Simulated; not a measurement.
# The cobalt atom (quartet): wave-function methods side by side, def2-TZVPD, part 2 of 2

Gaussian basis; def2-TZVPD, core rule «outside noble gas», up to 9 orbitals frozen. Earlier steps stand in the parts before.

## (8) CASSCF and MRCISD+Q, 9 electrons in 6 orbitals

Contents of in.yaml:

```yaml
crystal:
  periodic: [false, false, false]
  atoms:
    - {symbol: Co, position_ang: [0.000000, 0.000000, 0.000000]}
basis:
  gaussian: {orbitals: def2-TZVPD}
magnetization: {spin_polarized: false, initial_magnetization: 3}
correlation: {method: fic_mrcisd_q, electrons: outside_noble_gas, active_space: {window: {electrons: 9, orbitals: 6}, shells: [{species: Co, l: s, shell: 4}, {species: Co, l: d, shell: 3}]}}
```

Started as:

```console
$ dft run in.yaml --threads 1 --pin off --events-out ev --progress --plain --max-ram 2393MiB
```

Output, shortened:

```text
Functional definition: HF
  name "HF"
  cite "Fock, Z. Phys. 61, 126 (1930) doi:10.1007/BF01340294"
  parent pbe
[...]
473 factors; integrals over basis functions are off by at most 3.5e-8 eV
[...]
mean field -37589.49922452 eV, -1381.3886174234 hartree, gradient 1.5e-6 eV, S^2 3.750000; 15 other end points of the search recorded, 0 dependent functions left out
reference -37589.49922452 eV, -1381.3886174234 hartree; 15, 12 occupied and 33, 36 virtual orbitals, 473 factors
state -37589.49922452 eV, -1381.3886174234 hartree
contracted CI cycle   1: correlation 0.00000000 eV, 0.0000000000 hartree, residual 3.15e1 eV
contracted CI cycle   2: correlation -5.18189626 eV, -0.1904311750 hartree, residual 2.75e0 eV
contracted CI cycle   3: correlation -5.32061763 eV, -0.1955290916 hartree, residual 1.21e0 eV
contracted CI cycle   4: correlation -5.33601166 eV, -0.1960948118 hartree, residual 2.90e-1 eV
contracted CI cycle   5: correlation -5.33715712 eV, -0.1961369064 hartree, residual 8.56e-2 eV
contracted CI cycle   6: correlation -5.33723261 eV, -0.1961396806 hartree, residual 2.03e-2 eV
contracted CI cycle   7: correlation -5.33723741 eV, -0.1961398572 hartree, residual 4.80e-3 eV
contracted CI cycle   8: correlation -5.33723765 eV, -0.1961398659 hartree, residual 9.31e-4 eV
contracted CI cycle   9: correlation -5.33723766 eV, -0.1961398663 hartree, residual 2.25e-4 eV
state -37589.49922452 eV, -1381.3886174234 hartree; corrected -37595.21571650 eV, -1381.5986946289 hartree
Total energy: -37595.21571650 eV, -1381.5986946289 hartree
Checks for a lower state left out: starts, orbital_swaps
```

Run time: 13 s. Hardware: 1 thread of Intel Xeon Platinum 8259CL at 2.50GHz, shared host.

From the report: 2 determinants; active occupations 2.00, 2.00, 2.00, 1.00, 1.00, 1.00.

## (9) CASSCF and MRCISD+Q(relaxed), 9 electrons in 6 orbitals

Contents of in.yaml:

```yaml
crystal:
  periodic: [false, false, false]
  atoms:
    - {symbol: Co, position_ang: [0.000000, 0.000000, 0.000000]}
basis:
  gaussian: {orbitals: def2-TZVPD}
magnetization: {spin_polarized: false, initial_magnetization: 3}
correlation: {method: fic_mrcisd_q_relaxed, electrons: outside_noble_gas, active_space: {window: {electrons: 9, orbitals: 6}, shells: [{species: Co, l: s, shell: 4}, {species: Co, l: d, shell: 3}]}}
```

Launched as before.

Output, shortened:

```text
Functional definition: HF
  name "HF"
  cite "Fock, Z. Phys. 61, 126 (1930) doi:10.1007/BF01340294"
  parent pbe
[...]
473 factors; integrals over basis functions are off by at most 3.5e-8 eV
[...]
mean field -37589.49922452 eV, -1381.3886174234 hartree, gradient 1.5e-6 eV, S^2 3.750000; 15 other end points of the search recorded, 0 dependent functions left out
reference -37589.49922452 eV, -1381.3886174234 hartree; 15, 12 occupied and 33, 36 virtual orbitals, 473 factors
state -37589.49922452 eV, -1381.3886174234 hartree
contracted CI cycle   1: correlation 0.00000000 eV, 0.0000000000 hartree, residual 3.15e1 eV
contracted CI cycle   2: correlation -5.18189626 eV, -0.1904311750 hartree, residual 2.75e0 eV
contracted CI cycle   3: correlation -5.32061898 eV, -0.1955291412 hartree, residual 1.21e0 eV
contracted CI cycle   4: correlation -5.33601355 eV, -0.1960948812 hartree, residual 2.90e-1 eV
contracted CI cycle   5: correlation -5.33715899 eV, -0.1961369752 hartree, residual 8.56e-2 eV
contracted CI cycle   6: correlation -5.33723448 eV, -0.1961397495 hartree, residual 2.03e-2 eV
contracted CI cycle   7: correlation -5.33723929 eV, -0.1961399261 hartree, residual 4.80e-3 eV
contracted CI cycle   8: correlation -5.33723952 eV, -0.1961399348 hartree, residual 9.31e-4 eV
contracted CI cycle   9: correlation -5.33723953 eV, -0.1961399352 hartree, residual 2.25e-4 eV
state -37589.49922452 eV, -1381.3886174234 hartree; corrected -37595.21571922 eV, -1381.5986947288 hartree
Total energy: -37595.21571922 eV, -1381.5986947288 hartree
Checks for a lower state left out: starts, orbital_swaps
```

Wall time 12 s (1 thread of Intel Xeon Platinum 8259CL at 2.50GHz, shared host).

From the report: 2 determinants; active occupations 2.00, 2.00, 2.00, 1.00, 1.00, 1.00.

## (10) CASSCF and NEVPT4(SD), 9 electrons in 6 orbitals

Contents of in.yaml:

```yaml
crystal:
  periodic: [false, false, false]
  atoms:
    - {symbol: Co, position_ang: [0.000000, 0.000000, 0.000000]}
basis:
  gaussian: {orbitals: def2-TZVPD}
magnetization: {spin_polarized: false, initial_magnetization: 3}
correlation: {method: fic_nevpt4_sd, electrons: outside_noble_gas, active_space: {window: {electrons: 9, orbitals: 6}, shells: [{species: Co, l: s, shell: 4}, {species: Co, l: d, shell: 3}]}}
```

The command is unchanged.

Output, shortened:

```text
Functional definition: HF
  name "HF"
  cite "Fock, Z. Phys. 61, 126 (1930) doi:10.1007/BF01340294"
  parent pbe
[...]
473 factors; integrals over basis functions are off by at most 3.5e-8 eV
[...]
mean field -37589.49922452 eV, -1381.3886174234 hartree, gradient 1.5e-6 eV, S^2 3.750000; 15 other end points of the search recorded, 0 dependent functions left out
reference -37589.49922452 eV, -1381.3886174234 hartree; 15, 12 occupied and 33, 36 virtual orbitals, 473 factors
state -37589.49922452 eV, -1381.3886174234 hartree
state -37589.49922452 eV, -1381.3886174234 hartree; corrected -37595.05614401 eV, -1381.5928304482 hartree
Total energy: -37595.05614401 eV, -1381.5928304482 hartree
Checks for a lower state left out: starts, orbital_swaps
```

Wall time 12 s (1 thread of Intel Xeon Platinum 8259CL at 2.50GHz, shared host).

From the report: 2 determinants; active occupations 2.00, 2.00, 2.00, 1.00, 1.00, 1.00.

## (11) CASSCF and NEVPT2, 9 electrons in 6 orbitals

Contents of in.yaml:

```yaml
crystal:
  periodic: [false, false, false]
  atoms:
    - {symbol: Co, position_ang: [0.000000, 0.000000, 0.000000]}
basis:
  gaussian: {orbitals: def2-TZVPD}
magnetization: {spin_polarized: false, initial_magnetization: 3}
correlation: {method: sc_nevpt2, electrons: outside_noble_gas, active_space: {window: {electrons: 9, orbitals: 6}, shells: [{species: Co, l: s, shell: 4}, {species: Co, l: d, shell: 3}]}}
```

Same command.

Output, shortened:

```text
Functional definition: HF
  name "HF"
  cite "Fock, Z. Phys. 61, 126 (1930) doi:10.1007/BF01340294"
  parent pbe
[...]
473 factors; integrals over basis functions are off by at most 3.5e-8 eV
[...]
mean field -37589.49922452 eV, -1381.3886174234 hartree, gradient 1.5e-6 eV, S^2 3.750000; 15 other end points of the search recorded, 0 dependent functions left out
reference -37589.49922452 eV, -1381.3886174234 hartree; 15, 12 occupied and 33, 36 virtual orbitals, 473 factors
state -37589.49922452 eV, -1381.3886174234 hartree
state -37589.49922452 eV, -1381.3886174234 hartree; corrected -37594.13251969 eV, -1381.5588878803 hartree
Total energy: -37594.13251969 eV, -1381.5588878803 hartree
Checks for a lower state left out: starts, orbital_swaps
```

Wall time 11 s (1 thread of Intel Xeon Platinum 8259CL at 2.50GHz, shared host).

From the report: 2 determinants; active occupations 2.00, 2.00, 2.00, 1.00, 1.00, 1.00.

## (12) Natural occupations

Natural occupations of the CASSCF valence state about the gap (report; correlated orbitals 1 to 6): 2.000, 2.000, 2.000, 1.000, 1.000, 1.000. The count of effectively unpaired electrons, Σ n²(2 − n)², is 3.00; a single determinant of this spin has 3.

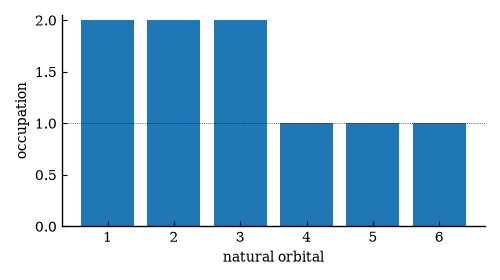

Natural occupations of the CASSCF valence state.

## (13) The ladder

No level here is safe as a reference; RCCSDT(Q) serves as a yardstick only. Rows without a time come out of other runs: HF, MP2 and CCSD of CCSD(T), CCSDT of CCSDT(Q), CASSCF and MRCISD of the multireference runs.

Differences are taken before rounding.

```
                   method  energy from the lowest RHF (meV)  from RCCSDT(Q) (meV)  time
                      RHF                               0.0               +5818.0      
                      UHF                            -178.5               +5639.4      
                     RMP2                           -5394.2                +423.8      
                     UMP2                           -5527.1                +290.9      
                     CISD                           -5344.6                +473.3  18 s
                    RCCSD                           -5663.2                +154.8      
                    UCCSD                           -5775.4                 +42.6      
                 RCCSD(T)                           -5804.6                 +13.4  26 s
                 UCCSD(T)                           -5915.7                 -97.8  36 s
                   RCCSDT                           -5816.0                  +1.9      
                   UCCSDT                           -5927.2                -109.2      
                RCCSDT(Q)                           -5818.0                     0  67 s
                UCCSDT(Q)                           -5930.0                -112.0  79 s
           CASSCF valence                               0.0               +5818.0      
           NEVPT2 valence                           -4633.3               +1184.7  11 s
       NEVPT4(SD) valence                           -5556.9                +261.0  12 s
           MRCISD valence                           -5337.2                +480.7      
         MRCISD+Q valence                           -5716.5                +101.5  13 s
MRCISD+Q(relaxed) valence                           -5716.5                +101.5  12 s
```

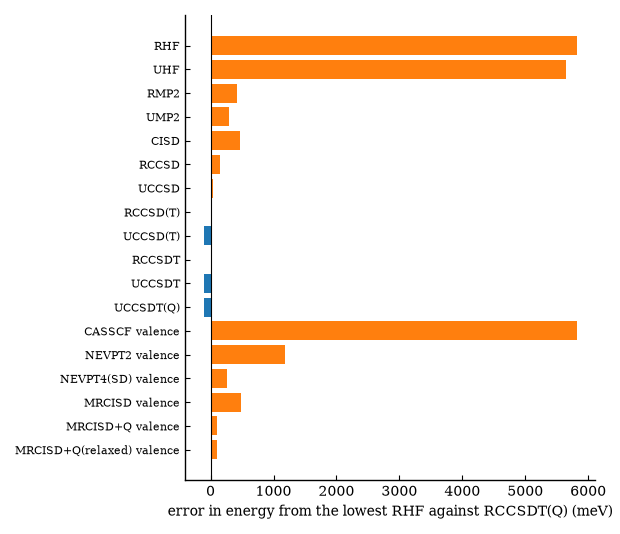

How far each level lands from RCCSDT(Q).

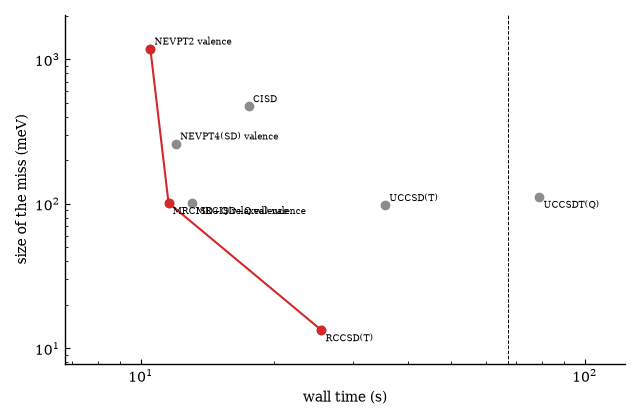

Accuracy for the time spent; red marks the levels that beat every quicker one drawn (of those quicker than the yardstick), and the dashed line is the time of RCCSDT(Q). Times are from a shared host.

## (14) Outcome

This closing draws on all 2 parts.

| quantity | value |
| --- | --- |
| RCCSDT(Q) below the RHF energy | -5.8180 eV |
| RMP2 from RCCSDT(Q) | +423.8 meV |
| UMP2 from RCCSDT(Q) | +290.9 meV |
| RCCSD from RCCSDT(Q) | +154.8 meV |
| RCCSD(T) from RCCSDT(Q) | +13.4 meV |
| UCCSD(T) from RCCSDT(Q) | -97.8 meV |
| UCCSDT(Q) from RCCSDT(Q) | -112.0 meV |
| NEVPT2 valence from RCCSDT(Q) | +1184.7 meV |
| NEVPT4(SD) valence from RCCSDT(Q) | +261.0 meV |
| MRCISD+Q valence from RCCSDT(Q) | +101.5 meV |
| T1 diagnostic | 0.022 |
| effectively unpaired electrons | 3.00 |

RCCSD(T) misses by +13.4 meV, 0.2 % of the correlation energy. CCSD(T) misses by +13.4 meV on the restricted determinant and by -97.8 meV on the unrestricted one; the two need not hold the same state or core. One determinant dominates.
